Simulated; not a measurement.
**Do the potentials matter for GW? VBiO4 (I4_1/a) at Γ**

Aim: G0W0 levels of VBiO4 (I4_1/a) at Γ with PAW set soft_1, hard PAW, norm-conserving and all-electron data.

Program: an electronic-structure code. Level of theory: G0W0 on PBE, plane waves, several kinds of atomic data. Results are calculated unless marked as measured.

**1. The starting structure**

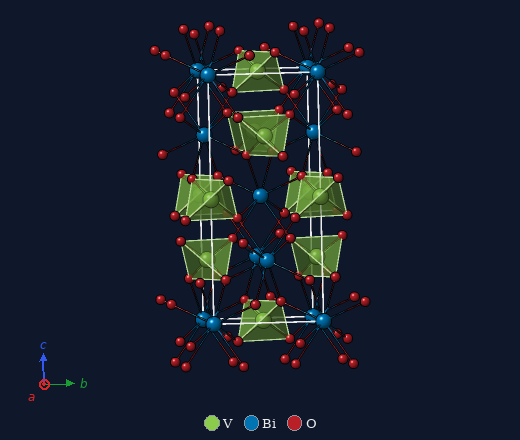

Start, viewed slightly off an axis; vanadium green, bismuth blue, oxygen red. This picture shows the conventional cell, with its axes. Some periodic images of atoms are drawn too.

The cell and positions are those that the Materials Project relaxed with its own functionals (PBE, PBE+U or r2SCAN), kept fixed. Spin-orbit coupling is left out unless a step names it.

**2. PAW set soft_1 data**

Now the one-shot GW correction: screening in the RPA, then the self-energy of the levels asked for. This step takes PAW set soft_1 files.

This step: G0W0 on PBE, plane waves, PAW; PAW set soft_1.

Contents of input.yaml:

```yaml
crystal:
  lattice:
    - [-2.56105292, 2.56105292, 5.7960647]
    - [2.56105292, -2.56105292, 5.7960647]
    - [2.56105292, 2.56105292, -5.7960647]
  atoms:
    - { symbol: V, position: [0.5, 0.5, 0.0] }
    - { symbol: V, position: [0.25, 0.75, 0.5] }
    - { symbol: Bi, position: [0.0, 0.0, 0.0] }
    - { symbol: Bi, position: [0.75, 0.25, 0.5] }
    - { symbol: O, position: [0.17085109, 0.56190276, 0.89100626] }
    - { symbol: O, position: [0.31190276, 0.9208965, 0.89105167] }
    - { symbol: O, position: [0.02984483, 0.42085109, 0.10894833] }
    - { symbol: O, position: [0.6708965, 0.27984483, 0.10899374] }
    - { symbol: O, position: [0.0791035, 0.97015517, 0.39100626] }
    - { symbol: O, position: [0.72015517, 0.82914891, 0.39105167] }
    - { symbol: O, position: [0.57914891, 0.68809724, 0.60899374] }
    - { symbol: O, position: [0.43809724, 0.3291035, 0.60894833] }
kpoints:
  mp_grid: { grid: [2, 2, 2] }
hamiltonian:
  xc: pbe
  pseudopotentials: { kind: paw, paw: { folder: soft_1 } }
scf:
  occupations: { method: fixed }
gw:
  n_empty_bands: 634
  ecut_chi: 150.0
  qp_bands: [v6, c3]
  qp_kpoints: [[0, 0, 0]]
  screening: { model: contour_deformation }
```

Command:

```bash
dft run input.yaml --threads 3 --pin off --max-ram 92160MiB --backend cuda --events-out ev --progress --plain --runs-dir out --devices 1 --max-vram 13GiB
```

Numbers of over 12 decimals in the logs are rounded to 6 here.

The log of the run:

```text
GPUs: using 1 of 1 available (devices: 1).
Engine: dft, x86_64-unknown-linux-gnu
Pseudopotentials: kind: paw
Pseudopotential: V, paw, valence charge 13, recommended cutoff 420 eV (normal), soft_1/V.paw
Pseudopotential: Bi, paw, valence charge 15, recommended cutoff 420 eV (normal), soft_1/Bi.paw
Pseudopotential: O, paw, valence charge 6, recommended cutoff 420 eV (normal), soft_1/O.paw
Functional definition: PBE
  parameter kappa = 0.804
  parameter beta = 0.066725
  exchange = pbe_x(kappa = kappa, mu = beta*pi^2/3)
  correlation = pbe_c(beta = beta)
concurrent solve slots: 2 of 3 are kept, ahead of what memory takes: no pass of the eigensolver takes more rounds on 2
device memory: the entry about to start is reckoned to put 2.9 GiB on a device that reports 48.0 GiB free (of which the cap on the GPU budget leaves the run 13.0 GiB)
GPU FFT provider: cuFFT
GPU libraries: cuBLAS 13.8.2, cuFFT 12.4.0, cuSOLVER 12.3.4
Crystal: 12 atoms, lattice volume = 152.065 Å³
Basis set: ecut = 420 eV, 2995 PW (Γ)
Bands: 64, of which v1, the nominal top of the filled ones, is band 52 counted from 1 (51 counted from 0)
Symmetry: 8 space group operations
Space group: I41/a (ITA 88), of the structure as read, at distance tolerance 5.3e-5 Å
k-points: 4 of 8
Non-local potential: V, projectors of the file, l = 0: 3, l = 1: 2, l = 2: 3, l = 3: 1
Non-local potential: Bi, projectors of the file, l = 0: 2, l = 1: 2, l = 2: 2, l = 3: 1
Non-local potential: O, projectors of the file, l = 0: 2, l = 1: 2, l = 2: 1
PAW form: soft (Blöchl's): semilocal exchange-correlation on the pseudo side does not see the compensation charge
PAW one-centre angular grid: V, 590 points (default); XC on 64 Gauss nodes
PAW one-centre angular grid: Bi, 590 points (default); XC on 64 Gauss nodes
PAW one-centre angular grid: O, 110 points (default); XC on 64 Gauss nodes
Initial density: superposition of atomic densities (chi_scale 0.1, normalization cell, long waves kept (reshape's long-wave potential 0.01 eV rms))
Initial wavefunctions: pseudopotential atomic-orbital guess
GPU buffer pool allocated for 110592 grid points (all kernels)
GPU transforms: local potential and band sums: pruned to the plane-wave sphere, on 45×45×45
Functional: x = pbe(κ = 0.804, μ = 0.219515), c = pbe(β = 0.066725)
SCF iter   1: F=—  HF=-35169.187771 eV  |F-HF|=—  |Δ(HF+E_count)|=         —  Δρ=7.82e-2  dr2=1.62e1  ethr=3.10e-3  ⟨swp⟩=4.0  Hψ=761  notcnv=0  defer=32
preconditioner: auto → Resta (q_TF=auto, 2.561 Å⁻¹)  ε∞=5.5  [insulator: Δε(μ)=1.480 eV  Ē_g=13.350 eV  n_scr=36 (ndim 8)  ℏωp=28.2 eV  f_vac=0.000  ε∞_Penn≈5.5]
SCF iter   2: F=—  HF=-35167.655872 eV  |F-HF|=—  |Δ(HF+E_count)|=    1.53e0  Δρ=7.14e-2  dr2=7.59e0  ethr=3.10e-3  ⟨swp⟩=3.0  Hψ=536  notcnv=0  defer=34
SCF iter   3: F=—  HF=-35166.695849 eV  |F-HF|=—  |Δ(HF+E_count)|=   9.60e-1  Δρ=3.56e-2  dr2=2.41e0  ethr=3.10e-3  ⟨swp⟩=2.5  Hψ=489  notcnv=0  defer=36
SCF iter   4: F=—  HF=-35166.486793 eV  |F-HF|=—  |Δ(HF+E_count)|=   2.09e-1  Δρ=1.48e-2  dr2=4.17e-1  ethr=2.32e-3  ⟨swp⟩=2.0  Hψ=291  notcnv=0  defer=38
SCF iter   5: F=—  HF=-35166.475514 eV  |F-HF|=—  |Δ(HF+E_count)|=   1.13e-2  Δρ=4.31e-3  dr2=3.08e-2  ethr=4.01e-4  ⟨swp⟩=2.2  Hψ=333  notcnv=0  defer=38
SCF iter   6: F=—  HF=-35166.484179 eV  |F-HF|=—  |Δ(HF+E_count)|=   8.67e-3  Δρ=7.49e-4  dr2=1.20e-3  ethr=2.96e-5  ⟨swp⟩=2.0  Hψ=329  notcnv=0  defer=40
SCF iter   7: F=—  HF=-35166.485424 eV  |F-HF|=—  |Δ(HF+E_count)|=   1.24e-3  Δρ=2.45e-4  dr2=1.23e-4  ethr=1.15e-6  ⟨swp⟩=2.0  Hψ=360  notcnv=0  defer=39
SCF iter   8: F=—  HF=-35166.485471 eV  |F-HF|=—  |Δ(HF+E_count)|=   4.73e-5  Δρ=6.94e-5  dr2=9.25e-6  ethr=1.18e-7  ⟨swp⟩=2.0  Hψ=331  notcnv=0  defer=30
SCF iter   9: F=—  HF=-35166.485475 eV  |F-HF|=—  |Δ(HF+E_count)|=   3.62e-6  Δρ=1.66e-5  dr2=4.88e-7  ethr=8.89e-9  ⟨swp⟩=2.0  Hψ=331  notcnv=0  defer=26
SCF iter  10: F=-35166.485475 eV  HF=-35166.485475 eV  |F-HF|=2.38e-8  |Δ(HF+E_count)|=   2.12e-7  Δρ=4.36e-6  dr2=3.49e-8  ethr=9.62e-11  ⟨swp⟩=9.0  Hψ=833  notcnv=0
SCF 1 converged in 10 iterations: F = -35166.485475 eV  dr2 = 3.49e-8
[...]
concurrent solve slots: 2 of 3 are kept, ahead of what memory takes: no pass of the eigensolver takes more rounds on 2
device memory: the entry about to start is reckoned to put 3.6 GiB on a device that reports 48.0 GiB free (of which the cap on the GPU budget leaves the run 13.0 GiB)
NSCF: frozen V_eff on 4 k-points
[...]
concurrent solve slots: 2 of 3 are kept, ahead of what memory takes: no pass of the eigensolver takes more rounds on 2
device memory: the entry about to start is reckoned to put 3.9 GiB on a device that reports 48.0 GiB free (of which the cap on the GPU budget leaves the run 13.0 GiB)
NSCF: frozen V_eff on 4 k-points
G₀W₀ screening: q 1/4
[... further progress lines ...]
device memory: the entry about to start is reckoned to put 1.3 GiB on a device that reports 39.4 GiB free (of which the cap on the GPU budget leaves the run 13.0 GiB)
NSCF: frozen V_eff on 1 k-points
device memory: the entry about to start is reckoned to put 1.3 GiB on a device that reports 39.4 GiB free (of which the cap on the GPU budget leaves the run 13.0 GiB)
NSCF: frozen V_eff on 1 k-points
device memory: the entry about to start is reckoned to put 1.3 GiB on a device that reports 39.4 GiB free (of which the cap on the GPU budget leaves the run 13.0 GiB)
NSCF: frozen V_eff on 1 k-points
SCF converged after 10 iterations
Free energy (F): -35166.485475 eV
Harris-Foulkes:  -35166.485475 eV  (|F-HF|=2.38e-8)
Internal energy: -35166.485475 eV  (E = F + TS)
E sigma→0 (E₀):  -35166.485475 eV
Fermi energy:    8.732080 eV
--- Per-component energies (eV) ---
  E_band       = -668.567057
  E_kinetic    = 2434.434527
  E_local      = -7668.763281  (includes V_loc(G=0)·N_el)
  E_nonlocal   = 1393.870538
  E_hartree    = 2897.990776
  E_xc         = -1109.975579
  E_vxc        = -1287.797294  (∫ρ·V_xc dr)
  E_paw        = -24863.458170  (= ΣΔE_a)
  E_vpaw       = -1336.294140  (= ΣTr[D̂ρ^β])
  E_aug_tail   = 0.008583  (compensation charges beyond the density's cutoff)
  E_ewald      = -8250.592868
  E_smearing   = -0.000000  (= −TS)
  E_closure    = 0.000000  (closes the sum)
  Σ components = -35166.485475   (vs F -35166.485475, Δ=0.00e0)
--- Band table (eV) ---
  k-point 0: bands = [... 48 lower, 7.8957, 8.1650, 8.1650, 8.3802, 11.2276, 11.6884, 11.9334, 12.2029, ... 8 higher]
  k-point 1: bands = [... 48 lower, 7.9213, 7.9213, 8.5609, 8.5609, 11.6084, 11.6084, 11.8575, 11.8575, ... 8 higher]
  k-point 2: bands = [... 48 lower, 7.7636, 7.8670, 8.3374, 8.7321, 11.0046, 11.4350, 11.8420, 11.8498, ... 8 higher]
  k-point 3: bands = [... 48 lower, 7.8855, 7.8855, 8.1014, 8.1014, 11.7628, 11.7628, 11.8452, 11.8452, ... 8 higher]
--- G₀W₀: contour deformation, 7 samples at zero and on the imaginary axis and 1 off it, 8 q-points, 634 empty bands' worth ---
  eigenvalues of the whole cell's RPA ε∞ on this k-mesh (on a slab, of 1 + 4πα/V) = 5.9319, 7.7500, 7.7500; static W/v taken at q = 0 is 0.138087
  bands read: the sum over 686 bands ends inside a degenerate multiplet in 1 slot, whose members it reads at an even weight; the widest, k=0: bands 686 to 687 (counted from 1) at 1/2 each
    ik  band        ε_KS         Σx   Σc(E_QP)       V_xc       Z   E_QP_lin       E_QP  E_QP is
     0    47      7.1705   -24.4148     3.8618   -20.1365  0.7171     6.7494     6.7540  root
     0    48      7.2606   -25.1066     4.6037   -20.1629  0.6958     6.9173     6.9206  root
     0    49      7.8957   -23.8408     3.2062   -20.3652  0.7179     7.6248     7.6263  root
     0    50      8.1650   -25.7054     4.7882   -20.5804  0.7015     7.8254     7.8282  root
     0    51      8.1650   -25.7054     4.7882   -20.5804  0.7015     7.8254     7.8282  root
     0    52      8.3802   -25.9317     4.2930   -21.3612  0.7128     8.1011     8.1027  root
     0    53     11.2276   -15.8890    -6.1002   -23.0678  0.7143    12.3357    12.3063  root
     0    54     11.6884   -16.5089    -6.1407   -23.7659  0.7082    12.8389    12.8048  root
     0    55     11.9334   -17.1338    -6.6009   -24.8907  0.6799    13.1388    13.0893  root
```

Run time: 15 s. Hardware: 1 × NVIDIA H100 80GB HBM3 (shared by 6 runs) with 3 threads of AMD EPYC 7R13 (Zen 3), shared host; peak memory 1.4 GiB.

Numbers from this step:

```
bands summed                                 : 686
RPA ε∞ on this mesh (eigenvalues)            : 5.932, 7.750, 7.750
plane waves in the screening matrix          : 615
q-points in the mesh                         : 8
least direct G0W0 gap on the computed points : 4.204 eV
```

**3. Hard PAW data**

This step: G0W0 on PBE, plane waves, PAW.

Edit input.yaml of step 2 so:

```diff
@@ -22,3 +22,3 @@
   xc: pbe
-  pseudopotentials: { kind: paw, paw: { folder: soft_1 } }
+  pseudopotentials: { kind: paw, source: dft }
 scf:
```

The log of the run:

```text
GPUs: using 1 of 1 available (devices: 1).
[...]
GPU FFT provider: cuFFT
GPU libraries: cuBLAS 13.8.2, cuFFT 12.4.0, cuSOLVER 12.3.4
Crystal: 12 atoms, lattice volume = 152.065 Å³
Basis set: ecut = 930 eV, 9761 PW (Γ)
Bands: 72, of which v1, the nominal top of the filled ones, is band 60 counted from 1 (59 counted from 0)
[... 1 set-up line left out ...]
[...]
k-points: 4 of 8
[...]
GPU buffer pool allocated for 512000 grid points (all kernels)
[...]
SCF iter   1: F=—  HF=-42517.648488 eV  |F-HF|=—  |Δ(HF+E_count)|=         —  Δρ=7.70e-2  dr2=1.13e1  ethr=3.10e-3  ⟨swp⟩=4.2  Hψ=824  notcnv=0  defer=33
[...]
SCF iter  10: F=-42514.988310 eV  HF=-42514.988310 eV  |F-HF|=5.62e-9  |Δ(HF+E_count)|=   3.86e-9  Δρ=4.92e-6  dr2=2.67e-8  ethr=8.33e-11  ⟨swp⟩=8.5  Hψ=1148  notcnv=0
SCF 1 converged in 10 iterations: F = -42514.988310 eV  dr2 = 2.67e-8
[...]
NSCF: frozen V_eff on 4 k-points
[...]
G₀W₀ screening: q 1/4
[... further progress lines ...]
[...]
SCF converged after 10 iterations
Free energy (F): -42514.988310 eV
[...]
Internal energy: -42514.988310 eV  (E = F + TS)
E sigma→0 (E₀):  -42514.988310 eV
Fermi energy:    9.363002 eV
[...]
--- Band table (eV) ---
  k-point 0: bands = [... 56 lower, 8.5240, 8.7961, 8.7961, 9.0097, 11.8513, 12.3129, 12.5571, 12.8300, ... 8 higher]
  k-point 1: bands = [... 56 lower, 8.5500, 8.5500, 9.1936, 9.1936, 12.2319, 12.2319, 12.4823, 12.4823, ... 8 higher]
  k-point 2: bands = [... 56 lower, 8.3924, 8.4964, 8.9675, 9.3630, 11.6282, 12.0590, 12.4666, 12.4745, ... 8 higher]
  k-point 3: bands = [... 56 lower, 8.5145, 8.5145, 8.7318, 8.7318, 12.3871, 12.3871, 12.4699, 12.4699, ... 8 higher]
[...]
0    55      7.8006   -24.4073     3.8651   -20.1309  0.7169     7.3848     7.3893  root
     0    56      7.8924   -25.0963     4.5724   -20.1520  0.6956     7.5164     7.5204  root
     0    57      8.5240   -23.8286     3.1942   -20.3571  0.7176     8.2450     8.2467  root
     0    58      8.7961   -25.6980     4.7560   -20.5702  0.7012     8.4208     8.4242  root
     0    59      8.7961   -25.6980     4.7560   -20.5702  0.7012     8.4208     8.4242  root
     0    60      9.0097   -25.9248     4.2673   -21.3553  0.7125     8.7055     8.7075  root
     0    61     11.8513   -15.8905    -6.1519   -23.0676  0.7139    12.9026    12.8764  root
     0    62     12.3129   -16.5112    -6.1939   -23.7684  0.7078    13.4067    13.3762  root
     0    63     12.5571   -17.1393    -6.6506   -24.8940  0.6795    13.7054    13.6612  root
```

Elapsed: 23 s, on 1 × NVIDIA H100 80GB HBM3 (shared by 6 runs) with 3 threads; peak memory 2 GiB; 30 s of CPU time.

This step gave:

| Quantity | Value |
| --- | --- |
| bands summed | 694 |
| RPA ε∞ on this mesh (eigenvalues) | 5.937, 7.772, 7.772 |
| plane waves in the screening matrix | 615 |
| q-points in the mesh | 8 |
| least direct G0W0 gap on the computed points | 4.169 eV |

**4. Norm-conserving data**

This step: G0W0 on PBE, plane waves, norm-conserving pseudopotentials.

Edit input.yaml of step 3 so:

```diff
@@ -22,3 +22,3 @@
   xc: pbe
-  pseudopotentials: { kind: paw, source: dft }
+  pseudopotentials: { kind: nc }
 scf:
```

The log of the run:

```text
GPUs: using 1 of 1 available (devices: 1).
[...]
GPU FFT provider: cuFFT
GPU libraries: cuBLAS 13.8.2, cuFFT 12.4.0, cuSOLVER 12.3.4
Crystal: 12 atoms, lattice volume = 152.065 Å³
Basis set: ecut = 1240 eV, 15117 PW (Γ)
Bands: 64, of which v1, the nominal top of the filled ones, is band 52 counted from 1 (51 counted from 0)
[... 1 set-up line left out ...]
[...]
k-points: 4 of 8
[...]
0    50      8.2459   -25.7066     4.7651   -20.5720  0.7016     7.8730     7.8764  root
     0    51      8.2459   -25.7066     4.7651   -20.5720  0.7016     7.8730     7.8764  root
     0    52      8.4602   -25.9445     4.2762   -21.3647  0.7127     8.1546     8.1566  root
     0    53     11.3150   -15.8367    -6.1170   -23.0005  0.7149    12.3891    12.3618  root
     0    54     11.7796   -16.4659    -6.1659   -23.7160  0.7087    12.8955    12.8638  root
     0    55     12.0218   -17.1050    -6.6281   -24.8548  0.6801    13.1891    13.1435  root
[key lines of the parts left out:]
SCF converged after 10 iterations
Free energy (F): -12348.573464 eV
Fermi energy:    8.808705 eV
```

Wall time 21 s (1 × NVIDIA H100 80GB HBM3 (shared by 6 runs) with 3 threads); peak memory 2.2 GiB; 29 s of CPU time.

Numbers from this step:

- bands summed: 686
- RPA ε∞ on this mesh (eigenvalues): 5.930, 7.745, 7.745
- plane waves in the screening matrix: 615
- least direct G0W0 gap on the computed points: 4.205 eV

**5. All-electron data**

This step: G0W0 on PBE, plane waves, all-electron datasets made for the crystal.

Edit input.yaml of step 4 so:

```diff
@@ -22,3 +22,3 @@
   xc: pbe
-  pseudopotentials: { kind: nc }
+  pseudopotentials: { kind: all_electron }
 scf:
```

The log of the run:

```text
GPUs: using 1 of 1 available (devices: 1).
[...]
GPU FFT provider: cuFFT
GPU libraries: cuBLAS 13.8.2, cuFFT 12.4.0, cuSOLVER 12.3.4
Crystal: 12 atoms, lattice volume = 152.065 Å³
Basis set: ecut = 3630 eV, 75485 PW (Γ), exchange–correlation on 270×270×270 points (8 copies of the dense FFT grid, shifted against one another)
Bands: 166, of which v1, the nominal top of the filled ones, is band 138 counted from 1 (137 counted from 0)
[...]
0   136     14.9415   -25.6945     4.7563   -20.5688  0.7012    14.5687    14.5720  root
     0   137     14.9415   -25.6945     4.7563   -20.5688  0.7012    14.5687    14.5720  root
     0   138     15.1558   -25.9217     4.2656   -21.3575  0.7125    14.8551    14.8571  root
     0   139     17.9956   -15.8844    -6.1555   -23.0658  0.7139    19.0475    19.0215  root
     0   140     18.4575   -16.5051    -6.1975   -23.7666  0.7078    19.5516    19.5215  root
     0   141     18.7026   -17.1352    -6.6541   -24.8941  0.6794    19.8511    19.8074  root
[key lines of the parts left out:]
SCF converged after 11 iterations
Free energy (F): -1239466.814361 eV
Fermi energy:    15.510678 eV
```

Run time: 94 s. Hardware: 1 × NVIDIA H100 80GB HBM3 (shared by 6 runs) with 3 threads; peak memory 7.5 GiB.

This step gave:

```yaml
bands_summed: 772
rpa_eps_infinity_on_this_mesh_eigenvalues: 5.945, 7.787, 7.787
plane_waves_in_the_screening_matrix: 615
least_direct_g0w0_gap_on_the_computed_points: 4.164 eV
```

**6. The levels at Γ**

PBE levels at Γ, in eV from the top filled level at Γ, which need not be the valence top:

```csv
band,PAW set soft_1,hard PAW,norm-conserving,all-electron
v6,-1.210,-1.209,-1.208,-1.208
v5,-1.120,-1.117,-1.120,-1.118
v4,-0.485,-0.486,-0.488,-0.484
v3,-0.215,-0.214,-0.214,-0.214
v2,-0.215,-0.214,-0.214,-0.214
v1,0.000,0.000,0.000,0.000
c1,2.847,2.842,2.855,2.840
c2,3.308,3.303,3.319,3.302
c3,3.553,3.547,3.562,3.547
```

G0W0 levels at Γ, in eV from the top filled level at Γ, which need not be the valence top:

```csv
band,PAW set soft_1,hard PAW,norm-conserving,all-electron
v6,-1.349,-1.318,-1.327,-1.316
v5,-1.182,-1.187,-1.188,-1.189
v4,-0.476,-0.461,-0.468,-0.459
v3,-0.275,-0.283,-0.280,-0.285
v2,-0.275,-0.283,-0.280,-0.285
v1,0.000,0.000,0.000,0.000
c1,4.204,4.169,4.205,4.164
c2,4.702,4.669,4.707,4.664
c3,4.987,4.954,4.987,4.950
```

Times are wall times on 1 × NVIDIA H100 80GB HBM3 (shared by 6 runs) with 3 threads of AMD EPYC 7R13 (Zen 3), shared host, good to a factor of about two.

```csv
data,cutoff (eV),plane waves,electrons,time,host memory (GiB)
PAW set soft_1,420,2995,104.0,15 s,1.4
hard PAW,930,9761,120.0,23 s,2.0
norm-conserving,1240,15117,104.0,21 s,2.2
all-electron,3630,75485,276.0,94 s,7.5
```

**7. Results**

| Item | Value |
| --- | --- |
| PAW set soft_1 | direct gap at Γ 4.20 eV (start 2.85 eV) |
| hard PAW | direct gap at Γ 4.17 eV (start 2.84 eV) |
| norm-conserving | direct gap at Γ 4.21 eV (start 2.85 eV) |
| all-electron | direct gap at Γ 4.16 eV (start 2.84 eV) |
| settings | 2×2×2 mesh, 634 empty bands, screening to 150 eV |

What this shows: Against the all-electron run, the direct G0W0 gap at Γ differs by +0.04 eV (PAW set soft_1), +0.005 eV (hard PAW) and +0.04 eV (norm-conserving), and the starting gap by +0.01, +0.002 and +0.01 eV. The largest difference in any level is +0.04 eV, for c2 on norm-conserving data. All runs share mesh, empty bands and screening cutoff, which are modest; harder data converge more slowly in bands, so part of the differences is basis error. Where an edge is built on 6p states of lead, bismuth or thallium, scalar-relativistic gaps usually stand too wide, by a few tenths to over one eV. The runs have no spin polarisation. For a closed low-spin shell that is the natural state; where a d or f shell is open it is a constraint, and the gap is then not the crystal's own. With d states at the gap, one-shot GW leans hard on its start. The many-body steps are scalar-relativistic: spin-orbit coupling is not in them.

[Paths, hosts, dates, memory and timing lines, banners, echoed tables and standing remarks are left out of the program output.]

[Logs are printed without paths, hosts, clocks, repeated set-up lines and the standing remarks that a program may print on its own settings, such as how far it seeks lower states.]

[Runs of the session that timed out or met a known fault of the program may be left out.]

[Cells called generated may have been cut or substituted from an entry of the Crystallography Open Database or the Materials Project.]

[Hosts, paths, dates, database ids (printed as entryN), source tags and the programs' standing remarks are cut or masked in the printed files.]
